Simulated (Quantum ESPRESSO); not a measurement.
# PtS seen along its three axes

PtS (space group P4₂/mmc, No. 131), with a = 3.472 Å and c = 6.065 Å. This is the relaxed structure, by PBEsol in Quantum ESPRESSO.

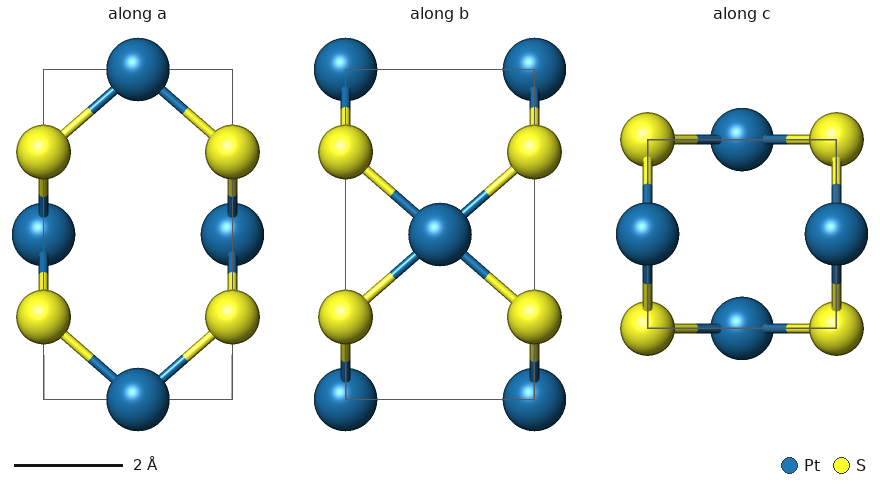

Down c the outline of the cell is a square, 3.47 Å on a side. The other two views show the cell's height c = 6.06 Å.

Atoms that lie behind one another merge in such a view: the 14 balls drawn show at 8 places down a, 9 places down b and 8 places down c.

The run says nothing on whether this crystal structure is the stable one.

Measured cost: 2.5 min on 4 MPI ranks of Intel Xeon Platinum 8259CL at 2.50GHz (Skylake/Cascade Lake), shared host (Quantum ESPRESSO's pw.x, cell relaxation, PBEsol, PtS, 4 atoms, k-mesh 10×10×6, cutoff 612.3 eV).

[This study's Quantum ESPRESSO runs used version 7.5.]
